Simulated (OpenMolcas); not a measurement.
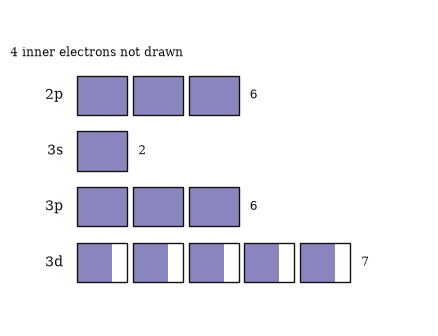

*The outer shells of the leading configuration of the lowest level: a box for each of the 2l + 1 orbitals, shaded by the share of the shell that is filled, with the electron count at the right.*

Ni³⁺: multiconfigurational calculation

Ni³⁺, among 6 point charges of −1 e at 1.78 Å, trigonal antiprism (D3d), axial distortion 1.07, whose field is part of the energies. Computed at this level: state-averaged CASSCF, active space 7 electrons in the shell 3d, basis ANO-RCC-VDZP, DKH2 scalar Hamiltonian, spin-orbit coupling by RASSI with atomic mean-field integrals (OpenMolcas).

### Input
```
&GATEWAY
Coord
1

Ni 0.0 0.0 0.0
Basis=ANO-RCC-VDZP
Group=XYZ
NoMove
AngMom=0.0 0.0 0.0
AMFI
XField
3 Angstrom 0
0.000000 1.518788 0.928269 -1.000000
1.315309 -0.759394 0.928269 -1.000000
1.315309 0.759394 -0.928269 -1.000000
&SEWARD
&RASSCF
FileOrb=start.orb
Symmetry=1
Spin=4
nActEl=7 0 0
Inactive=3 6
Ras2=5 0
CIRoot=10 10 1
SDav=10
CIMx=300
Iter=120 100
PrWF=0.3
OrbListing=Nothing
MaxOrb=0
>>> COPY $Project.JobIph JOB001
&RASSCF
FileOrb=start.orb
Symmetry=1
Spin=2
nActEl=7 0 0
Inactive=3 6
Ras2=5 0
CIRoot=40 40 1
SDav=40
CIMx=300
Iter=120 100
PrWF=0.3
OrbListing=Nothing
MaxOrb=0
>>> COPY $Project.JobIph JOB002
&RASSI
NrOfJobIphs=2 10 40
1 2 3 4 5 6 7 8 9 10
1 2 3 4 5 6 7 8 9 10 11 12 13 14 15 16 17 18 19 20 21 22 23 24 25 26 27
28 29 30 31 32 33 34 35 36 37 38 39 40
IphNames
JOB001
JOB002
EJob
SpinOrbit
DIPRint=1.0
SOCoupling=1000.0
Subsets=2
Property=9
'ANGMOM' 1 'ANGMOM' 2 'ANGMOM' 3 'MLTPL  1' 1 'MLTPL  1' 2 'MLTPL  1' 3
'AMFI' 1 'AMFI' 2 'AMFI' 3
SOProperty=3
'ANGMOM' 1 'ANGMOM' 2 'ANGMOM' 3
```

The file start.orb holds starting orbitals from an earlier step. A driver script formed the levels outside the program, from RASSI's spin-orbit matrix and the active-space energies, averaged over the components of each term or state.

Hardware: 1 thread of Intel Xeon (Sapphire Rapids), 192 GiB of memory available, shared host.

Launched with:
```bash
OMP_NUM_THREADS=1 MOLCAS_MEM=1689 MOLCAS_PROJECT=a pymolcas a.inp > a.log  # once for each step of the input, in one work folder
```

### Output (extracts)
```
--- SEWARD ---
Basis set label: NI.ANO-RCC...5S4P2D1F.

      Electronic valence basis set:
      ------------------
      Associated Effective Charge  28.000000 au
      Associated Actual Charge     28.000000 au
      Nuclear Model: Point charge

      Shell  nPrim  nBasis  Cartesian Spherical Contaminant
         s      21       5        X
         p      15       4        X
         d      10       2                 X
         f       6       1                 X
                  Relativistic Douglas-Kroll-Hess integrals:
                    - DKH order of Hamiltonian: 2
                    - DKH order of Properties : 0
                  Atomic mean-field integrals
--- RASSCF ---
Wave function specifications:
      -----------------------------

      Number of closed shell electrons          18
      Number of electrons in active shells       7
      Max number of holes in RAS1 space          0
      Max nr of electrons in RAS3 space          0
      Number of inactive orbitals                9
      Number of active orbitals                  5
      Number of secondary orbitals              20
      Spin quantum number                      1.5
      State symmetry                             1
Orbital specifications:
      -----------------------

      Symmetry species                           1   2
                                                ag  au
      Frozen orbitals                            0   0
      Inactive orbitals                          3   6
      Active orbitals                            5   0
      RAS1 orbitals                              0   0
      RAS2 orbitals                              5   0
      RAS3 orbitals                              0   0
      Secondary orbitals                         7  13
      Deleted orbitals                           0   0
      Number of basis functions                 15  19
      Number of CSFs                            10
      Number of root(s) required                10
      Iter CI   SX   CI       RASSCF       Energy    max ROT     max BLB   max BLB  Level Ln srch  Step   QN
          iter iter root      energy       change     param      element    value   shift minimum  type update
 Nr of preliminary CI iterations:   1
      Total energies have been shifted. Add                -1000.00 au
        1   1    6    0  -521.88629193    0.00E+00  -1.59E-01*   7  14 1  6.23E-01*  0.00   0.00    SX    NO
        2   1    7    0  -522.19124410   -3.05E-01* -8.21E-02    6  12 2  4.31E-01*  0.00   0.00    SX    NO
        3   1    6    0  -522.23106554   -3.98E-02* -6.45E-02    4  10 2 -2.34E-01*  0.00   0.00    SX    NO
        4   1    6    0  -522.25296312   -2.19E-02* -4.85E-02    6  12 2  1.86E-01*  0.00   0.00    SX    NO
        5   1    6    0  -522.26178489   -8.82E-03* -1.95E-02    4  10 2 -1.41E-01*  0.00   0.56    LS   YES
        6   1    5    0  -522.27701745   -1.52E-02* -2.27E-03    7  14 1  1.09E-02*  0.00   1.10    QN   YES
        7   1    4    0  -522.27714543   -1.28E-04*  5.62E-05    6  12 2  9.13E-04*  0.00   0.98    QN   YES
        8   1    4    0  -522.27714569   -2.57E-07*  8.29E-06    6  12 2  9.76E-05   0.00   1.11    QN   YES
        9   1    3    0  -522.27714569   -4.13E-09   2.60E-06    6  10 1 -2.47E-06   0.00   1.01    QN   YES
      Convergence after  9 iterations
       10   1    3    0  -522.27714569   -1.02E-11   2.60E-06    6  10 1  5.10E-07   0.00   1.01    QN   YES
      Natural orbitals and occupation numbers for root  1
      sym 1:   1.000058   1.000058   1.000000   1.999942   1.999942
      Natural orbitals and occupation numbers for root  2
      sym 1:   1.064781   1.000000   1.935219   1.064781   1.935219
      Natural orbitals and occupation numbers for root  3
      sym 1:   1.935219   1.000000   1.935219   1.064781   1.064781
::    RASSCF root number  1 Total energy:  -1522.31425803
::    RASSCF root number  2 Total energy:  -1522.31391685
::    RASSCF root number  3 Total energy:  -1522.31391685
::    RASSCF root number  4 Total energy:  -1522.30456738
::    RASSCF root number  5 Total energy:  -1522.30456738
::    RASSCF root number  6 Total energy:  -1522.30148794
::    RASSCF root number  7 Total energy:  -1522.29102094
::    RASSCF root number  8 Total energy:  -1522.21257637
::    RASSCF root number  9 Total energy:  -1522.21257637
::    RASSCF root number 10 Total energy:  -1522.20256879
--- RASSCF ---
Wave function specifications:
      -----------------------------

      Number of closed shell electrons          18
      Number of electrons in active shells       7
      Max number of holes in RAS1 space          0
      Max nr of electrons in RAS3 space          0
      Number of inactive orbitals                9
      Number of active orbitals                  5
      Number of secondary orbitals              20
      Spin quantum number                      0.5
      State symmetry                             1
Orbital specifications:
      -----------------------

      Symmetry species                           1   2
                                                ag  au
      Frozen orbitals                            0   0
      Inactive orbitals                          3   6
      Active orbitals                            5   0
      RAS1 orbitals                              0   0
      RAS2 orbitals                              5   0
      RAS3 orbitals                              0   0
      Secondary orbitals                         7  13
      Deleted orbitals                           0   0
      Number of basis functions                 15  19
      Number of CSFs                            40
      Number of root(s) required                40
      Iter CI   SX   CI       RASSCF       Energy    max ROT     max BLB   max BLB  Level Ln srch  Step   QN
          iter iter root      energy       change     param      element    value   shift minimum  type update
 Nr of preliminary CI iterations:   1
      Total energies have been shifted. Add                -1000.00 au
        1   1    5    0  -522.13778137    0.00E+00   6.16E-03    7  14 1 -1.81E-02*  0.00   0.00    SX    NO
        2   1    5    0  -522.13801221   -2.31E-04* -3.69E-03    5  11 2 -1.68E-02*  0.00   0.00    SX    NO
        3   1    5    0  -522.13807036   -5.81E-05* -3.15E-03    5  11 2  1.12E-02*  0.00   0.00    SX    NO
        4   1    5    0  -522.13810547   -3.51E-05* -2.51E-03    5  11 2 -9.34E-03*  0.00   0.00    SX    NO
        5   1    5    0  -522.13812861   -2.31E-05* -1.12E-03    5  11 2  7.48E-03*  0.00   0.55    LS   YES
        6   1    3    0  -522.13817134   -4.27E-05* -7.76E-06    4  11 1 -3.62E-05   0.00   1.01    QN   YES
        7   1    3    0  -522.13817134   -1.46E-09  -3.75E-07    5  11 2 -3.30E-06   0.00   1.03    QN   YES
      Convergence after  7 iterations
        8   1    3    0  -522.13817134   -5.46E-12  -3.75E-07    6  10 2 -5.06E-07   0.00   1.03    QN   YES
      Natural orbitals and occupation numbers for root  1
      sym 1:   1.774986   0.604663   1.689000   1.173811   1.757540
      Natural orbitals and occupation numbers for root  2
      sym 1:   1.718194   1.170983   1.791150   0.605923   1.713749
      Natural orbitals and occupation numbers for root  3
      sym 1:   1.530500   1.274565   1.608327   1.123263   1.463345
::    RASSCF root number  1 Total energy:  -1522.21556755
::    RASSCF root number  2 Total energy:  -1522.21556755
::    RASSCF root number  3 Total energy:  -1522.21233126
::    RASSCF root number  4 Total energy:  -1522.21233126
::    RASSCF root number  5 Total energy:  -1522.21150784
::    RASSCF root number  6 Total energy:  -1522.21117797
::    RASSCF root number  7 Total energy:  -1522.21037893
::    RASSCF root number  8 Total energy:  -1522.21037893
::    RASSCF root number  9 Total energy:  -1522.20714247
::    RASSCF root number 10 Total energy:  -1522.18443784
::    RASSCF root number 11 Total energy:  -1522.18443784
::    RASSCF root number 12 Total energy:  -1522.18262630
::    RASSCF root number 13 Total energy:  -1522.18262630
::    RASSCF root number 14 Total energy:  -1522.18232646
::    RASSCF root number 15 Total energy:  -1522.17726774
::    RASSCF root number 16 Total energy:  -1522.17685239
::    RASSCF root number 17 Total energy:  -1522.17494585
::    RASSCF root number 18 Total energy:  -1522.17494585
::    RASSCF root number 19 Total energy:  -1522.17466243
::    RASSCF root number 20 Total energy:  -1522.17466243
::    RASSCF root number 21 Total energy:  -1522.16941456
::    RASSCF root number 22 Total energy:  -1522.16941456
::    RASSCF root number 23 Total energy:  -1522.16683015
::    RASSCF root number 24 Total energy:  -1522.16462460
::    RASSCF root number 25 Total energy:  -1522.16420909
::    RASSCF root number 26 Total energy:  -1522.16420909
::    RASSCF root number 27 Total energy:  -1522.16106418
::    RASSCF root number 28 Total energy:  -1522.16106418
::    RASSCF root number 29 Total energy:  -1522.08320494
::    RASSCF root number 30 Total energy:  -1522.08315863
--- RASSI ---
SPIN-FREE ENERGIES:
  (Shifted by EMIN (a.u.) =      -1522.3142580296)

 SF State       Relative EMIN(au)   Rel lowest level(eV)    D:o, cm**(-1)      L_eff

     1             0.0000000000        0.0000000000              0.0000         3.0
     2             0.0003411816        0.0092840243             74.8807         3.0
     3             0.0003411816        0.0092840243             74.8807         3.0
     4             0.0096906450        0.2636958830           2126.8507         3.0
     5             0.0096906450        0.2636958830           2126.8507         3.0
     6             0.0127700847        0.3474917059           2802.7096         3.0
     7             0.0232370925        0.6323134996           5099.9523         3.0
    11             0.0986904831        2.6855048534          21660.0574         4.0
    12             0.0986904831        2.6855048534          21660.0574         4.0
     8             0.1016816570        2.7668988430          22316.5442         1.0
     9             0.1016816570        2.7668988430          22316.5442         1.0
    13             0.1019267719        2.7735687602          22370.3407         4.0
    14             0.1019267719        2.7735687602          22370.3407         4.0
    15             0.1027501877        2.7959750444          22551.0596         4.0
    16             0.1030800601        2.8049513304          22623.4582         4.0
    17             0.1038791012        2.8266943451          22798.8274         4.1
    18             0.1038791012        2.8266943451          22798.8274         4.1
    19             0.1071155632        2.9147629638          23509.1488         4.0
    10             0.1116892355        3.0392189270          24512.9538         1.0
    20             0.1298201872        3.5325872559          28492.2377         4.5
    21             0.1298201872        3.5325872559          28492.2377         4.5
    22             0.1316317319        3.5818818994          28889.8258         3.9
    23             0.1316317319        3.5818818994          28889.8258         3.9
    24             0.1319315702        3.5900409154          28955.6327         2.7
    25             0.1369902946        3.7276958190          30065.8944         4.6
    26             0.1374056412        3.7389979761          30157.0525         4.7
    27             0.1393121821        3.7908775960          30575.4898         4.8
    28             0.1393121821        3.7908775960          30575.4898         4.8
    29             0.1395956026        3.7985898595          30637.6934         4.3
    30             0.1395956026        3.7985898595          30637.6934         4.3
    31             0.1448434663        3.9413915080          31789.4664         4.3
    32             0.1448434663        3.9413915080          31789.4664         4.3
    33             0.1474278789        4.0117169559          32356.6794         4.5
    34             0.1496334247        4.0717329137          32840.7407         2.7
    35             0.1500489368        4.0830395750          32931.9351         2.3
    36             0.1500489368        4.0830395750          32931.9351         2.3
    37             0.1531938521        4.1686170807          33622.1642         2.5
    38             0.1531938521        4.1686170807          33622.1642         2.5
    39             0.2310530907        6.2872748957          50710.2919         3.0
    40             0.2310993973        6.2885349623          50720.4550         3.0
Eigenvalues of complex Hamiltonian:
   -----------------------------------
  (Shifted by EMIN (a.u.) =      -1522.3142580296)

 SO State       Relative EMIN(au)   Rel lowest level(eV)    D:o, cm**(-1)     J-value

     1            -0.0047611633        0.0000000000              0.0000         3.8
     2            -0.0047611633        0.0000000000              0.0000         3.8
     3            -0.0031865442        0.0428475678            345.5889         3.6
     4            -0.0031865442        0.0428475678            345.5889         3.6
     5            -0.0025434707        0.0603464897            486.7273         3.3
     6            -0.0025434707        0.0603464897            486.7273         3.3
     7            -0.0000965641        0.1269302116           1023.7612         3.3
     8            -0.0000965641        0.1269302116           1023.7612         3.3
     9             0.0007236172        0.1492484800           1203.7702         2.7
    10             0.0007236172        0.1492484800           1203.7702         2.7
    11             0.0023803629        0.1943308290           1567.3838         2.4
    12             0.0023803629        0.1943308290           1567.3838         2.4
    13             0.0093686429        0.3844916151           3101.1340         3.0
    14             0.0093686429        0.3844916151           3101.1340         3.0
    15             0.0097237589        0.3941548125           3179.0730         3.1
    16             0.0097237589        0.3941548125           3179.0730         3.1
    17             0.0102191476        0.4076350257           3287.7982         2.8
    18             0.0102191476        0.4076350257           3287.7982         2.8
    19             0.0115528460        0.4439268092           3580.5112         2.3
    20             0.0115528460        0.4439268092           3580.5112         2.3
    21             0.0126413956        0.4735477528           3819.4202         1.7
    22             0.0126413956        0.4735477528           3819.4202         1.7
    23             0.0134742624        0.4962112134           4002.2133         1.7
    24             0.0134742624        0.4962112134           4002.2133         1.7
    25             0.0243731941        0.7927862517           6394.2523         2.2
    26             0.0243731941        0.7927862517           6394.2523         2.2
    27             0.0248683530        0.8062602125           6502.9272         2.0
    28             0.0248683530        0.8062602125           6502.9272         2.0
    29             0.0962619873        2.7489799707          22172.0187         2.8
    30             0.0962619873        2.7489799707          22172.0187         2.8
    31             0.0974248415        2.7806228451          22427.2357         3.8
    32             0.0974248415        2.7806228451          22427.2357         3.8
    33             0.0996671748        2.8416398438          22919.3710         1.6
    34             0.0996671748        2.8416398438          22919.3710         1.6
    35             0.0998826289        2.8475026485          22966.6577         3.4
    36             0.0998826289        2.8475026485          22966.6577         3.4
    37             0.1000895492        2.8531332351          23012.0715         2.6
    38             0.1000895492        2.8531332351          23012.0715         2.6
    39             0.1005848072        2.8666098927          23120.7680         2.9
    40             0.1005848072        2.8666098927          23120.7680         2.9
    41             0.1010572332        2.8794652589          23224.4536         1.8
Weights of the five most important spin-orbit-free states for each spin-orbit state.

 SO State  Total energy (au)           Spin-free states, spin, and weights
 -------------------------------------------------------------------------------------------------------
    1        -0.004761       1 1.5  0.3979    2 1.5  0.2894    3 1.5  0.2894    4 1.5  0.0088    5 1.5  0.0088
    2        -0.004761       1 1.5  0.3979    2 1.5  0.2894    3 1.5  0.2894    4 1.5  0.0088    5 1.5  0.0088
    3        -0.003187       1 1.5  0.5377    3 1.5  0.1885    2 1.5  0.1885    4 1.5  0.0335    5 1.5  0.0335
    4        -0.003187       1 1.5  0.5377    3 1.5  0.1885    2 1.5  0.1885    4 1.5  0.0335    5 1.5  0.0335
    5        -0.002543       3 1.5  0.4424    2 1.5  0.4424    5 1.5  0.0411    4 1.5  0.0411    6 1.5  0.0235
    6        -0.002543       3 1.5  0.4424    2 1.5  0.4424    5 1.5  0.0411    4 1.5  0.0411    6 1.5  0.0235
    7        -0.000097       3 1.5  0.3230    2 1.5  0.3230    1 1.5  0.1544    4 1.5  0.0963    5 1.5  0.0963
    8        -0.000097       3 1.5  0.3230    2 1.5  0.3230    1 1.5  0.1544    4 1.5  0.0963    5 1.5  0.0963
    9         0.000724       1 1.5  0.3641    2 1.5  0.2381    3 1.5  0.2381    6 1.5  0.0820    5 1.5  0.0353
   10         0.000724       1 1.5  0.3641    2 1.5  0.2381    3 1.5  0.2381    6 1.5  0.0820    5 1.5  0.0353
   11         0.002380       1 1.5  0.3615    2 1.5  0.2938    3 1.5  0.2938    4 1.5  0.0208    5 1.5  0.0208
   12         0.002380       1 1.5  0.3615    2 1.5  0.2938    3 1.5  0.2938    4 1.5  0.0208    5 1.5  0.0208
```

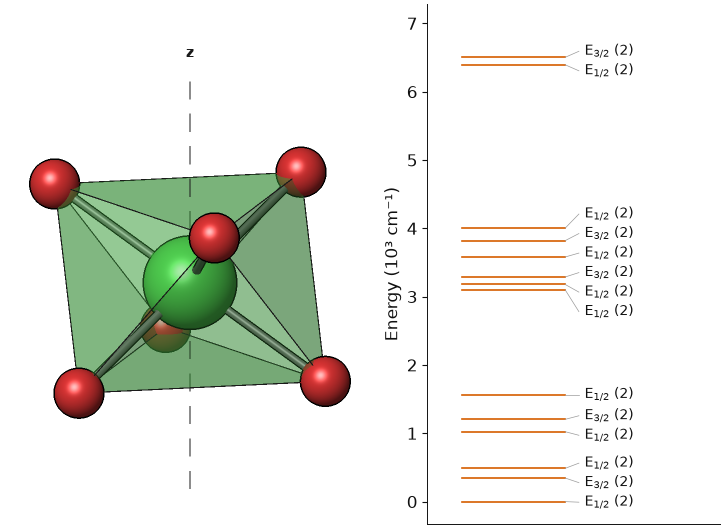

*Ni³⁺ (3d⁷) among 6 point charges of −1 e at 1.78 Å, arranged as: trigonal antiprism (D3d), axial distortion 1.07, with its levels. Labels give the representation in O, Td, D4 or D3 as the site allows (double group for half-integer spin) where it could be assigned and, in brackets, the degeneracy; spin-free states, where drawn, share the zero of the spin-orbit levels.*

The ground level is E₁/₂, a Kramers doublet, 100 % from states of spin multiplicity 4. Its principal g values are 3.22, 5.55 and 5.55, easy-plane. The next level lies at 346 cm⁻¹ (E₃/₂).

### Key numbers

- outcome: converged
- energy of the lowest spin-free term: −1522.31426 hartree
- energy of the lowest spin-orbit level: −1522.31902 hartree
- largest spread among components of a term: 0.0 cm⁻¹
- wall time: 17 s

### Remarks

Without dynamic correlation the splittings between terms come out too large, often by 20 to 50 %. Caveats: point charges lack covalency, field too small at true ligand charges; small active space favours high spin, ground spin may be wrong.
